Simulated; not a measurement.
# Run report: CH4BFO, geometry relaxation

CH4BFO, computed with RKS PBE0-D4/def2-SVP.

The input holds or restrains some coordinates. Figures and captions count atoms from 1; the log counts them from 0 in places.

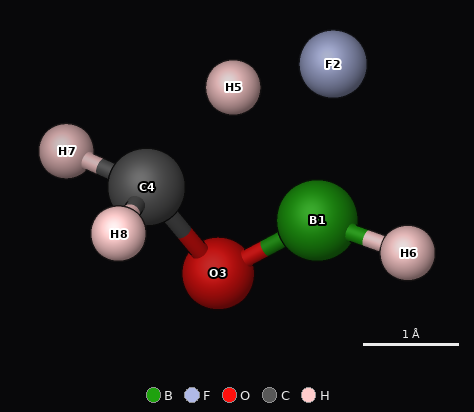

**Figure 1.** The structure as given in the input (ball-and-stick view, seen at a tilt; atoms are numbered from 1 in the order of the input).

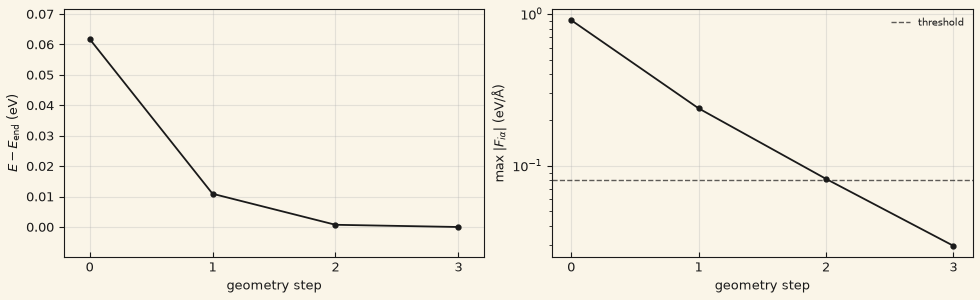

**Figure 2.** Progress of the restrained relaxation, step by step (the first geometry is step 0 here and step 1 in the log).

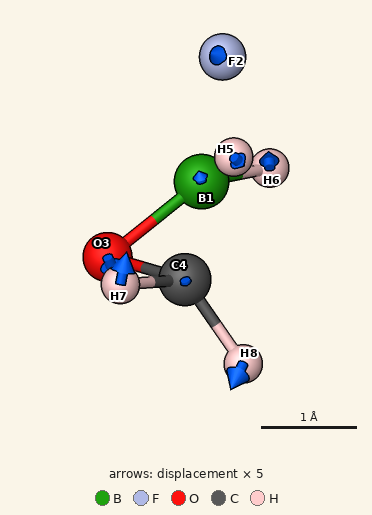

**Figure 3.** The starting structure with the displacements as blue arrows, magnified 5 times (ball-and-stick view, seen at an oblique angle). The two geometries are laid on each other by the best rigid fit. The energy falls by 0.062 eV in 3 geometry steps. The largest force component left free by the constraints goes from 0.91 to 0.03 eV/Å. The largest moves after the best rigid fit, 0.073 Å, are those of H7 and H8. By element the largest moves are H 0.073 Å, O 0.065 Å, F 0.048 Å, B 0.029 Å, C 0.018 Å. Among the contacts that change: B1–H6 1.158 → 1.197 Å, C4–H8 1.083 → 1.097 Å, B1–O3 1.311 → 1.325 Å, C4–H7 1.086 → 1.099 Å. Among the angles that change: O3–B1–H6 137.6° → 133.5°. (Atoms are counted from 1 in the order of the input.)

The input and output of the run follow.

## Input
```yaml
crystal:
  periodic: [false, false, false]
  atoms:
    - {symbol: B, position_ang: [-0.420700, -0.898100, 0.182300]}
    - {symbol: F, position_ang: [-0.103900, -0.896800, -1.469100]}
    - {symbol: O, position_ang: [-0.996700, 0.191800, 0.629700]}
    - {symbol: C, position_ang: [0.259500, 0.831900, 0.202300]}
    - {symbol: H, position_ang: [0.467900, 0.016800, -0.905700]}
    - {symbol: H, position_ang: [-0.168400, -1.956600, 0.578400]}
    - {symbol: H, position_ang: [0.001900, 1.789300, -0.241200]}
    - {symbol: H, position_ang: [0.960400, 0.921800, 1.023300]}
basis:
  gaussian: {orbitals: def2-SVP}
hamiltonian: {xc: pbe0, dispersion: d4}
relax: {f_tol: 0.08, max_steps: 120, escape_saddle: false, constraints: [{distance: [1, 4]}, {distance: [0, 3]}, {distance: [0, 1]}, {distance: [3, 4]}]}
```

Command:
```bash
dft run in.yaml --threads 2 --pin off --events-out ev --progress --plain --max-ram 4352MiB
```

## Output
```
Functional definition: PBE0
  name "PBE0"
  cite "Adamo & Barone, J. Chem. Phys. 110, 6158 (1999) doi:10.1063/1.478522"
  cite "Perdew, Burke & Ernzerhof, Phys. Rev. Lett. 77, 3865 (1996) doi:10.1103/PhysRevLett.77.3865"
  parent pbe
  parameter a = 0.25
  parameter kappa = 0.804
  parameter beta = 0.06672455060314922
  exchange = (1 - a)*pbe_x(kappa = kappa, mu = beta*pi^2/3) + a*exact_x
  correlation = pbe_c(beta = beta)
832 factors; integrals over basis functions are off by at most 2.8e-4 eV
mean field evaluation 1: about -6525.9920 eV, gradient 4.1e1 eV
mean field evaluation 2: about -6523.5674 eV, gradient 5.5e1 eV
mean field evaluation 4: about -6529.1656 eV, gradient 2.2e0 eV
mean field evaluation 8: about -6529.1728 eV, gradient 5.3e-2 eV
mean field -6529.17283550 eV, -239.9426760723 hartree, gradient 8.6e-6 eV, S^2 0.000000; 0 other end points of the search recorded, 0 dependent functions left out
the calculation of the forces begins
reference -6529.17285718 eV, -239.9426768690 hartree; 16, 16 occupied and 60, 60 virtual orbitals, 832 factors
relax step   1: F+E_penalty+E_count = -6529.25505608 eV  Δ(F+E_penalty+E_count) = +0.000e0 eV  max|allowed force component| = 9.090e-1 eV/Å  Δτ_max = 0.0000 Å  (24 SCF iters, accepted)
  distance F 1 - H 4 held at 1.216158 Å   reaction = -1.9473e0 eV/Å
  distance B 0 - C 3 held at 1.859024 Å   reaction = +6.2113e-1 eV/Å
  distance B 0 - F 1 held at 1.681513 Å   reaction = +2.1736e0 eV/Å
  distance C 3 - H 4 held at 1.391216 Å   reaction = +1.2580e0 eV/Å
these checks for a lower state are left out or cut short: starts, cluster_reference, orbital_swaps, neighbouring_geometries, increment
832 factors; integrals over basis functions are off by at most 2.8e-4 eV
mean field evaluation 16: about -6529.1885 eV, gradient 3.3e0 eV
mean field -6529.22383315 eV, -239.9445502015 hartree, gradient 4.2e-5 eV, S^2 0.000000; 0 other end points of the search recorded, 0 dependent functions left out
the calculation of the forces begins
reference -6529.22385486 eV, -239.9445509992 hartree; 16, 16 occupied and 60, 60 virtual orbitals, 832 factors
relax step   2: F+E_penalty+E_count = -6529.30594634 eV  Δ(F+E_penalty+E_count) = -5.089e-2 eV  max|allowed force component| = 2.385e-1 eV/Å  Δτ_max = 0.0387 Å  (24 SCF iters, accepted)
  distance F 1 - H 4 held at 1.216158 Å   reaction = -1.9471e0 eV/Å
  distance B 0 - C 3 held at 1.859024 Å   reaction = +3.7242e-1 eV/Å
  distance B 0 - F 1 held at 1.681513 Å   reaction = +1.9181e0 eV/Å
  distance C 3 - H 4 held at 1.391216 Å   reaction = +1.1026e0 eV/Å
these checks for a lower state are left out or cut short: starts, cluster_reference, orbital_swaps, neighbouring_geometries, increment
832 factors; integrals over basis functions are off by at most 2.9e-4 eV
mean field -6529.23412417 eV, -239.9449283893 hartree, gradient 3.8e-5 eV, S^2 0.000000; 0 other end points of the search recorded, 0 dependent functions left out
the calculation of the forces begins
reference -6529.23414590 eV, -239.9449291881 hartree; 16, 16 occupied and 60, 60 virtual orbitals, 832 factors
relax step   3: F+E_penalty+E_count = -6529.31614307 eV  Δ(F+E_penalty+E_count) = -1.020e-2 eV  max|allowed force component| = 8.183e-2 eV/Å  Δτ_max = 0.0360 Å  (24 SCF iters, accepted)
  distance F 1 - H 4 held at 1.216158 Å   reaction = -1.9278e0 eV/Å
  distance B 0 - C 3 held at 1.859024 Å   reaction = +3.5760e-1 eV/Å
  distance B 0 - F 1 held at 1.681513 Å   reaction = +1.7562e0 eV/Å
  distance C 3 - H 4 held at 1.391216 Å   reaction = +1.0261e0 eV/Å
these checks for a lower state are left out or cut short: starts, cluster_reference, orbital_swaps, neighbouring_geometries, increment
832 factors; integrals over basis functions are off by at most 2.8e-4 eV
mean field -6529.23482633 eV, -239.9449541934 hartree, gradient 3.9e-5 eV, S^2 0.000000; 0 other end points of the search recorded, 0 dependent functions left out
the calculation of the forces begins
reference -6529.23484805 eV, -239.9449549916 hartree; 16, 16 occupied and 60, 60 virtual orbitals, 832 factors
relax step   4: F+E_penalty+E_count = -6529.31686769 eV  Δ(F+E_penalty+E_count) = -7.246e-4 eV  max|allowed force component| = 2.963e-2 eV/Å  Δτ_max = 0.0101 Å  (25 SCF iters, accepted)
  distance F 1 - H 4 held at 1.216158 Å   reaction = -1.9263e0 eV/Å
  distance B 0 - C 3 held at 1.859024 Å   reaction = +4.5137e-1 eV/Å
  distance B 0 - F 1 held at 1.681513 Å   reaction = +1.7352e0 eV/Å
  distance C 3 - H 4 held at 1.391216 Å   reaction = +1.0458e0 eV/Å
832 factors; integrals over basis functions are off by at most 2.8e-4 eV
mean field evaluation 32: about -6529.2348 eV, gradient 3.9e-5 eV
mean field -6529.23482633 eV, -239.9449541934 hartree, gradient 3.9e-5 eV, S^2 0.000000; 1 other end points of the search recorded, 0 dependent functions left out
the calculation of the forces begins
reference -6529.23484805 eV, -239.9449549916 hartree; 16, 16 occupied and 60, 60 virtual orbitals, 832 factors
Total energy: -6529.31688941 eV, -239.9479699558 hartree
Atom 0 at    -0.425518    -0.896187     0.154032 Å, force     0.518713     0.457319    -1.678708 eV/Å
Atom 1 at    -0.113649    -0.860289    -1.497917 Å, force    -1.273032    -1.388674     0.718004 eV/Å
Atom 2 at    -0.982710     0.178588     0.691452 Å, force     0.001754     0.002350    -0.022271 eV/Å
Atom 3 at     0.263344     0.829251     0.219629 Å, force     0.016379    -1.039818    -0.821249 eV/Å
Atom 4 at     0.481972    -0.003658    -0.873050 Å, force     0.768863     1.980184     1.827406 eV/Å
Atom 5 at    -0.190567    -1.995664     0.564655 Å, force    -0.009345     0.017671    -0.009053 eV/Å
Atom 6 at     0.003716     1.757568    -0.307454 Å, force    -0.008061    -0.021476     0.005908 eV/Å
Atom 7 at     0.963411     0.990491     1.048654 Å, force    -0.015271    -0.007556    -0.020035 eV/Å
Dipole moment:     0.235037     0.107514     0.140188 e Å
```

## Trajectory as extended XYZ (Å, eV, eV/Å), 4 frames, from step=1 to step=4
```
8
Properties=species:S:1:pos:R:3:forces:R:3 step=1 energy=-6529.25506
B    -0.4207   -0.8981    0.1823    0.3616   0.8983  -2.7368
F    -0.1039   -0.8968   -1.4691   -1.1647  -1.4454   0.7070
O    -0.9967    0.1918    0.6297   -0.4013   0.0863   0.6941
C     0.2595    0.8319    0.2023    0.0581  -1.1470  -1.2511
H     0.4679    0.0168   -0.9057    0.6901   2.0305   1.8845
H    -0.1684   -1.9566    0.5784    0.1745  -0.9090   0.5348
H     0.0019    1.7893   -0.2412    0.0225   0.3320  -0.2690
H     0.9604    0.9218    1.0233    0.2593   0.1543   0.4365
8
Properties=species:S:1:pos:R:3:forces:R:3 step=2 energy=-6529.30595
B    -0.4305   -0.8961    0.1676    0.5778   0.4431  -2.1076
F    -0.1087   -0.8820   -1.4828   -1.2568  -1.3986   0.7010
O    -0.9901    0.1874    0.6676   -0.2078   0.0249   0.2180
C     0.2591    0.8298    0.2072    0.1841  -0.9535  -0.8545
H     0.4754    0.0073   -0.8938    0.6871   1.9849   1.8977
H    -0.1722   -1.9810    0.5703   -0.0114  -0.2225   0.1914
H     0.0095    1.7797   -0.2771   -0.0300   0.0579  -0.0925
H     0.9574    0.9550    1.0409    0.0569   0.0638   0.0465
8
Properties=species:S:1:pos:R:3:forces:R:3 step=3 energy=-6529.31614
B    -0.4227   -0.8961    0.1565    0.4925   0.3329  -1.7210
F    -0.1136   -0.8652   -1.4961   -1.2504  -1.3743   0.7325
O    -0.9823    0.1788    0.6879   -0.0129   0.0372   0.0158
C     0.2632    0.8307    0.2161    0.0577  -0.9785  -0.7556
H     0.4799   -0.0039   -0.8756    0.7741   1.9986   1.8056
H    -0.1917   -1.9999    0.5645   -0.0101   0.0818  -0.0066
H     0.0050    1.7660   -0.3021   -0.0105  -0.0771   0.0010
H     0.9622    0.9898    1.0489   -0.0405  -0.0205  -0.0718
8
Properties=species:S:1:pos:R:3:forces:R:3 step=4 energy=-6529.31687
B    -0.4255   -0.8962    0.1540    0.5187   0.4573  -1.6787
F    -0.1136   -0.8603   -1.4979   -1.2730  -1.3887   0.7180
O    -0.9827    0.1786    0.6915    0.0018   0.0024  -0.0223
C     0.2633    0.8293    0.2196    0.0164  -1.0398  -0.8212
H     0.4820   -0.0037   -0.8730    0.7689   1.9802   1.8274
H    -0.1906   -1.9957    0.5647   -0.0093   0.0177  -0.0091
H     0.0037    1.7576   -0.3075   -0.0081  -0.0215   0.0059
H     0.9634    0.9905    1.0487   -0.0153  -0.0076  -0.0200
```

## Results in brief

| quantity | value |
| --- | --- |
| outcome | converged under the restraints of the input |
| total energy | −6529.3169 eV |
| mean-field energy | −6529.2348 eV |
| dispersion energy | −0.0820 eV |
| SCF solution under orbital rotations | stable |
| largest force (length of the vector) at the end, held atoms and coordinates included | 2.802 eV/Å |
| dipole moment | 1.41 D |
| hardware | 2 CPU threads, shared host |
| wall time | 6 s (CPU time 11 s) |
| peak memory | 0.14 GiB |
